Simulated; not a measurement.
## TiAl2O5 (Cmcm):Sn_Ti, thermodynamic levels from a 96-atom cell

Wanted: the transition levels of a substitutional impurity in TiAl2O5 (Cmcm), from a cell of 96 host atoms with 1 Ti taken out and 1 Sn put in.

Calculated with an electronic-structure code; place-levels on LDA runs: charge-transition levels and formation energies with image-charge correction and potential alignment at the atomic sites.

## (1) Starting point

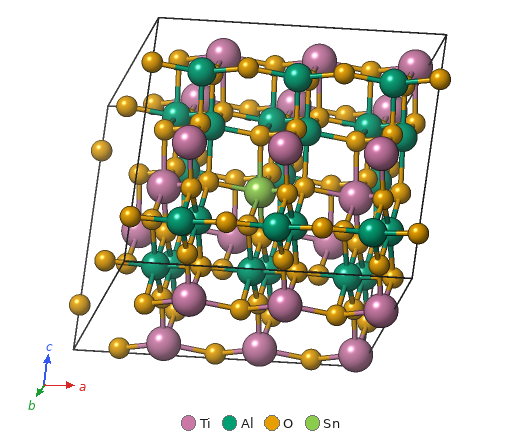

The cell as given, from a free direction (titanium pink, aluminium teal, oxygen orange, tin green). Bonds to atoms that aren't drawn are left out. Some periodic images of atoms are drawn too.

The cell holds 96 atoms: 11 Ti, 24 Al, 60 O and 1 Sn. Its edges and angles: a = 10.722 Å, b = 9.935 Å, c = 9.542 Å, α = 90.0°, β = 90.0°, γ = 111.1°. It derives from TiAl2O5 (space group Cmcm). Nearest the centre at fractional (0.438, 0.314, 0.250): Sn33 at 0.00 Å, O43 at 1.82 Å, O47 at 1.82 Å, O45 at 1.93 Å, O13 at 1.93 Å, O42 at 2.11 Å, O39 at 2.11 Å, Al37 at 2.95 Å.

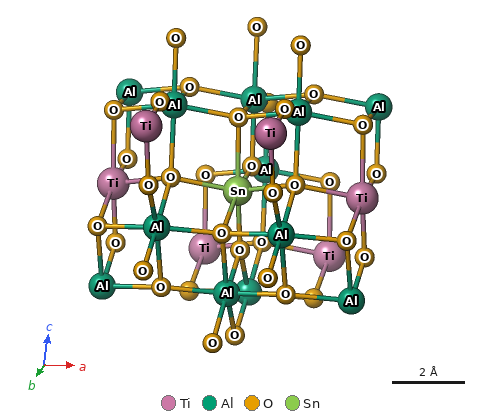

The atoms within 5 Å of the centre.

Known beforehand: the electronic dielectric constant, (4.01, 4.02, 4.40), and the static one, (10.08, 9.29, 21.40), computed on the host (DFPT, LDA).

The cell's shortest repeat is 9.5 Å.

## (2) Charge states

Levels follow from differences of total energies between charge states, each relaxed by itself.

Random displacements of about 0.08 Å break the site symmetry at the start, so that the relaxation can reach a distorted minimum if there is one. Forces are taken at the zone centre alone. The cell holds 1 electron more than the neutral one, with a uniform background that keeps it neutral on the whole. The electron count is odd, so at least one spin is unpaired; this run locks the moment at 1 μB.

One state's input; the others differ in charge, spin, start and seed, and in occupations where the table says so.

Contents of qm1_M1.relax/input.yaml:

```yaml
crystal:
  lattice:
    - [-10.72172113, 0.0, 0.0]
    - [3.57390704, -9.27001455, 0.0]
    - [0.0, 0.0, 9.54202632]
  atoms:
    - { symbol: Ti, position: [0.10454688, 0.31364065, 0.25] }
    - { symbol: Ti, position: [0.22878645, 0.18635935, 0.75] }
[... 1 atom line left out ...]
    - { symbol: Al, position: [0.21348341, 0.14045022, 0.05644929] }
[... 1 atom line left out ...]
    - { symbol: Al, position: [0.21348341, 0.14045022, 0.44355071] }
[... 1 atom line left out ...]
    - { symbol: O, position: [0.27087898, 0.31263695, 0.93355206] }
    - { symbol: O, position: [0.27087898, 0.31263695, 0.56644794] }
[... 3 atom lines left out ...]
    - { symbol: O, position: [0.24476277, 0.23428832, 0.25] }
[... 19 atom lines left out ...]
    - { symbol: Sn, position: [0.43788022, 0.31364065, 0.25] }
[... 1 atom line left out ...]
    - { symbol: Al, position: [0.45318326, 0.35954978, 0.94355071] }
    - { symbol: Al, position: [0.54681674, 0.14045022, 0.05644929] }
    - { symbol: Al, position: [0.45318326, 0.35954978, 0.55644929] }
    - { symbol: Al, position: [0.54681674, 0.14045022, 0.44355071] }
    - { symbol: O, position: [0.39578768, 0.18736305, 0.06644794] }
    - { symbol: O, position: [0.60421232, 0.31263695, 0.93355206] }
    - { symbol: O, position: [0.60421232, 0.31263695, 0.56644794] }
    - { symbol: O, position: [0.39578768, 0.18736305, 0.43355206] }
    - { symbol: O, position: [0.48500694, 0.45502082, 0.11767617] }
[... 1 atom line left out ...]
    - { symbol: O, position: [0.57809611, 0.23428832, 0.25] }
[... 1 atom line left out ...]
    - { symbol: O, position: [0.48500694, 0.45502082, 0.38232383] }
[... 4 atom lines left out ...]
    - { symbol: Al, position: [0.54681674, 0.64045022, 0.05644929] }
[... 1 atom line left out ...]
    - { symbol: Al, position: [0.54681674, 0.64045022, 0.44355071] }
[... 41 atom lines left out ...]
    - { symbol: O, position: [0.84832639, 0.54497918, 0.61767617] }
  host:
    repeats: [3, 2, 1]
    atoms:
      - { symbol: Ti, position: [0.31364065, 0.6272813, 0.25] }
      - { symbol: Ti, position: [0.68635935, 0.3727187, 0.75] }
      # ... 14 more atoms of the perfect host
total_charge: -1
basis:
  ecutwfc: 420
  xc_grid: 2
hamiltonian:
  xc: lda
kpoints:
  mp_grid: { grid: [1, 1, 1] }
magnetization:
  spin_polarized: true
  initial_magnetization: 1
  spin_locking: { lock_magnetization: hard }
scf:
  occupations: { method: fixed }
  max_iter: 60
output:
  forces: true
  charged_corrections:
    epsilon: [4.01, 4.02, 4.4]
    static_epsilon: [10.08, 9.29, 21.4]
    defect_position: [0.438488, 0.315463, 0.25]
relax:
  f_tol: 0.02
  max_steps: 80
  random_displacement: { amplitude: 0.08, seed: 4252 }
checkpoint:
  write: "../qm1_M1.relax.run"
  compress: false
  write_wavefunctions: true
  write_every: 100000
```

Command:

```bash
dft run input.yaml --threads 4 --pin off --max-ram 6594MiB --backend cpu --events-out ev --progress --plain --runs-dir out
```

The run of this state that the levels use, under LDA:

Contents of qm1_M1.point/input.yaml:

```yaml
crystal:
  checkpoint: "../qm1_M1.relax.run"
  host: checkpoint
total_charge: -1
basis:
  ecutwfc: 420
  xc_grid: 2
hamiltonian:
  xc: lda
kpoints:
  mp_grid: { grid: [1, 1, 1] }
magnetization:
  spin_polarized: true
  initial_magnetization: 1
  spin_locking: { lock_magnetization: hard }
scf:
  occupations: { method: fixed }
  max_iter: 60
output:
  forces: true
  eigenvalues: true
  charged_corrections:
    epsilon: [4.01, 4.02, 4.4]
    static_epsilon: [10.08, 9.29, 21.4]
    defect_position: [0.438488, 0.315463, 0.25]
  eigenstates: { localisation: true }
  populations: true
  efg: {}
  band_densities: [{ bands: [v1, v1] }, { bands: [c1, c1] }]
  write_density: true
  write_potential: true
  volumetric_format: npy
checkpoint:
  write: "../qm1_M1.point.run"
  compress: false
  write_wavefunctions: false
  write_every: 100000
```

Relaxations under LDA at the zone centre alone; times on 4 threads of Arm Neoverse V1, shared host:

```tsv
charge	moment (μB)	occupations	outcome	steps	largest displacement against the far atoms (Å)	time
−1	1	fixed	converged	6	0.11	2.5 min
0	0	fixed	converged	6	0.11	66 s
+1	1	fixed	converged	5	0.12	2.1 min
```

Single points under LDA at the zone centre alone; times on 4 threads of Arm Neoverse V1, shared host:

```tsv
charge	moment (μB)	occupations	outcome	time
−1	1	fixed	converged	62 s
0	0	fixed	converged	21 s
+1	1	fixed	converged	58 s
```

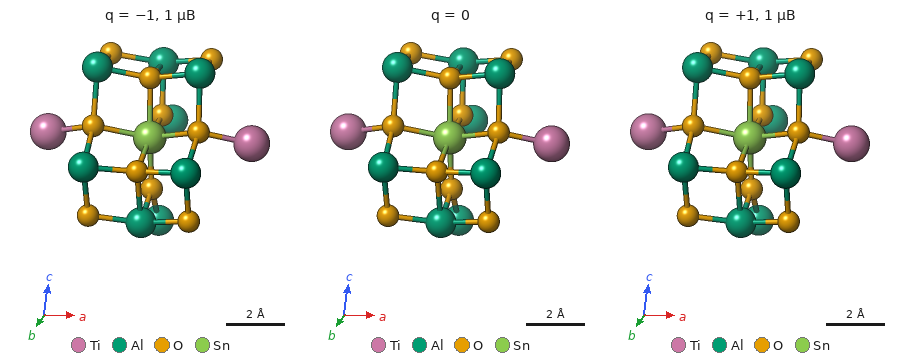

The structures near the centre after relaxation with LDA, by charge.

Distances (Å) from Sn33 to the nearest atoms after relaxation with LDA:

```tsv
charge	moment (μB)	1.	2.	3.	4.	5.	6.
−1	1	O 1.93	O 1.93	O 2.02	O 2.02	O 2.11	O 2.11
0	0	O 1.93	O 1.93	O 2.03	O 2.03	O 2.11	O 2.11
+1	1	O 1.94	O 1.94	O 2.03	O 2.03	O 2.11	O 2.11
```

## (3) Levels against the band edges, LDA

A charged cell interacts with its images and the background, and its potential has another zero than the host's. place-levels removes the first by a point-charge model, screened by the static dielectric constant since the ions have relaxed around the charge, and the second by comparing potentials at atoms far from the defect.

The host is a run of the defect-free crystal in the same cutoffs, grids and k-points, so that basis and sampling errors cancel in part in the differences. The host is run in a cell of 16 atoms on a matching mesh. Its band edges are searched through the zone by a band path, so the gap is smaller than, or equal to, that on the mesh. Chemical potentials are energies per atom of Ti (hcp) and Sn (alpha-Sn (diamond)), run with the same functional and cutoff.

Contents of levels.point.yaml:

```yaml
host:
  run: host.point.run
states: [qm1_M1.point.run, q0.point.run, qp1_M1.point.run]
geometry_from:
  qm1_M1.point.run: qm1_M1.relax.run
  q0.point.run: q0.relax.run
  qp1_M1.point.run: qp1_M1.relax.run
  host.point.run: host.relax.run
chemical_potentials:
  Ti:
    energy: -2450.301188
    dataset: "<sha256 of the dataset>"
  Sn:
    energy: -5879.513443
    dataset: "<sha256 of the dataset>"
```

Command:

```bash
dft place-levels levels.point.yaml -- --threads 4 --pin off --max-ram 6594MiB
```

Numbers of over 12 decimals in the logs are rounded to 6 here.

What it wrote:

```text
[... repeated set-up lines and file paths are left out, and long positions are rounded to six places ...]
(+1/0) 0.000 eV above the valence edge (-0.071 eV without the band-filling correction), 3.005 eV under the conduction edge
(0/-1) 3.005 eV above the valence edge (+3.110 eV without the band-filling correction), 0.000 eV under the conduction edge
formation energy of charge +1: +4.985 eV with the Fermi level at the valence edge
formation energy of charge 0: +4.985 eV with the Fermi level at the valence edge
formation energy of charge -1: +7.990 eV with the Fermi level at the valence edge
  edges by lda, gap 3.005 eV; the host is sampled to repeats of 9.54 Å
  the defect's cells are sampled to repeats of 9.54 Å, like sampling
  charge +1: -78610.0185 eV with its correction of +0.153 eV, at epsilon [10.08, 9.29, 21.4], aligned at sites: -0.0016 eV, mean over 48 atomic sites at or beyond 4.77 Å from the host's site at [0.4380, 0.3137, 0.2500] by the defect at [0.4385, 0.3155, [...]
  charge 0: +0.000 eV for its dipole among its images, +0.000 omitted
  charge -1: -78593.0723 eV with its correction of -0.073 eV, at epsilon [10.08, 9.29, 21.4], aligned at sites: +0.2273 eV, mean over 48 atomic sites at or beyond 4.77 Å from the host's site at [0.4380, 0.3137, 0.2500] by the defect at [0.4385, 0.3155, [...]
  of states[2] (qp1_M1.point.run): how wide its charge is, is not read beside other atoms or cores, and a band state would take no correction. [...]
  of states[1] (q0.point.run): its only k-point is the zone centre, where a defect's energies can be off by tenths of an eV or more: see "From the zone centre to a mesh" in the quickstart; [...]
  of states[0] (qm1_M1.point.run): how wide its charge is, is not read beside other atoms or cores, and a band state would take no correction. [...]
```

Elapsed: 0.26 s, on 4 threads of Arm Neoverse V1, shared host.

Levels between the charges placed, in eV above the valence top:

```tsv
	gap (eV)	(+1/0)	(0/−1)
LDA	3.01	0.00	3.01
```

Corrections by state:

```tsv
charge	moment (μB)	image terms and alignment (eV)	band filling (eV)	ε used	over the lowest of its charge, as the program ranks them, band filling apart (eV)
+1	1.0	0.153	-0.071	principal values (9.29, 10.08, 21.40)	0.000
0	0.0	0.000	-	-	0.000
−1	1.0	-0.073	-0.105	principal values (9.29, 10.08, 21.40)	0.000
```

From the program's caveats on the states, each cut to its opening words:

- charge +1 (1 μB), −1 (1 μB): how wide its charge is, is not read beside other atoms or cores, and a band state would take no correction
- charge +1 (1 μB), 0, −1 (1 μB): its only k-point is the zone centre, where a defect's energies can be off by tenths of an eV or more
- charge +1 (1 μB): a band-filling correction moves a carrier to the host's band edge, which changes its energy by -0.071 eV
- charge +1 (1 μB): its displacements don't fall off away from the defect: farther atoms stand 0.018 Å off the host's places
- charge +1 (1 μB), −1 (1 μB): flagged: stability check not made
- charge 0: its displacements don't fall off away from the defect: farther atoms stand 0.016 Å off the host's places
- charge −1 (1 μB): a band-filling correction moves a carrier to the host's band edge, which changes its energy by -0.105 eV
- charge −1 (1 μB): its alignment with the host at atomic sites is doubtful: the mean over the far sites moves by -0.0579 eV from their farther parts to their nearer, more than [...]
- charge −1 (1 μB): its displacements don't fall off away from the defect: farther atoms stand 0.022 Å off the host's places

Formation energies (eV), elemental references (Δμ(Ti) = 0.00 eV, Δμ(Sn) = 0.00 eV):

```tsv
charge	Fermi level at the valence top	at the conduction bottom
+1	4.99	7.99
0	4.99	4.99
−1	7.99	4.99
```

## (4) Another choice

In this try the input is made faulty on purpose, to show what that does.

Another version of the file is tried.

levels.try0.yaml is levels.point.yaml with these lines changed:

```diff
-  Ti:
-    energy: -2450.301188
-    dataset: "<sha256 of the dataset>"
-  Sn:
-    energy: -5879.513443
-    dataset: "<sha256 of the dataset>"
+  Ti: -2450.301188
+  Sn: -5879.513443
```

Command:

```bash
dft place-levels levels.try0.yaml -- --threads 4 --pin off --max-ram 6594MiB
```

What it wrote:

```text
Error: YAML parse error: error: line 10 column 3: chemical_potentials.Ti: expected a mapping of `energy` and `dataset` (the content sha256 that the runs behind the energy print of the element's pseudopotential file), got a number
  --> <input>:10:3
   |
 8 |   host.point.run: host.relax.run
 9 | chemical_potentials:
10 |   Ti: -2450.301188
   |   ^ chemical_potentials.Ti: expected a mapping of `energy` and `dataset` (the content sha256 that the runs behind the energy print of the element's pseudopotential file), got a number
11 |   Sn: -5879.513443
   |
```

The job ended after 0.01 s (4 threads of Arm Neoverse V1, shared host).

The change: chemical potentials as bare numbers.

The command refused this file.

## (5) What came out

| Quantity | Value |
| --- | --- |
| gap of the host | 3.01 eV (LDA) |
| level (plus 1/0) | 0.00 eV above the valence top (-0.07 eV above the valence top without the band-filling term) |
| level (0/minus 1) | 3.01 eV above the valence top, at the conduction bottom (3.11 eV above the valence top without the band-filling term) |
| lowest of the charges placed, just above the valence top (0.02 eV) | 0 |
| lowest of the charges placed, just below the conduction bottom (0.02 eV) | 0 |
| lowest formation energy at mid-gap of the charges run, elemental references | 4.99 eV |

In words: Of the charges placed (−1, 0 and +1), 0 is the lowest from 0.02 eV above the valence top to 0.02 eV below the conduction bottom, a gap of 3.01 eV. States placed: +1 at 1 μB; 0 at 0 μB; −1 at 1 μB. Other spin states or structures, where not listed, weren't placed. The program finds carriers beyond a band edge of the host and adds a band-filling term at charge −1 (-0.10 eV) and +1 (-0.07 eV); steps to such a charge show no bound level, and a defect level inside a band would be read the same way. Sn is taken at its element; compounds, which aren't counted here, bound the chemical potentials and would shift these formation energies. The program doubts the alignment of potentials for at least one state, a sign that the cell is small. What this leaves open: sampling at the zone centre alone can move energies of charged and open-shell states by tenths of an eV or more in cells of this size; LDA makes the gap too small and tends to spread out bound carriers; where a gas molecule sets a chemical potential or the host's formation energy, its binding is uncorrected; spin–orbit coupling, which can matter with heavy atoms, is left out.

[Logs are printed without paths, hosts, clocks, repeated set-up lines and the standing remarks that a program may print on its own settings, such as how far it seeks lower states.]

[Hosts, paths, dates, database ids (printed as entryN), source tags and the programs' standing remarks are cut or masked in the printed files.]

[Where a table of states has a column of steps, it counts the stored structures, which are thinned; the runs took as many ionic steps or more.]

[A defect's name tells the site on which it was built; relaxed atoms can leave that site.]

[For some hosts the program warned that the k-mesh of the response run may be too coarse for force constants and the static dielectric constant; such warnings are not shown here.]
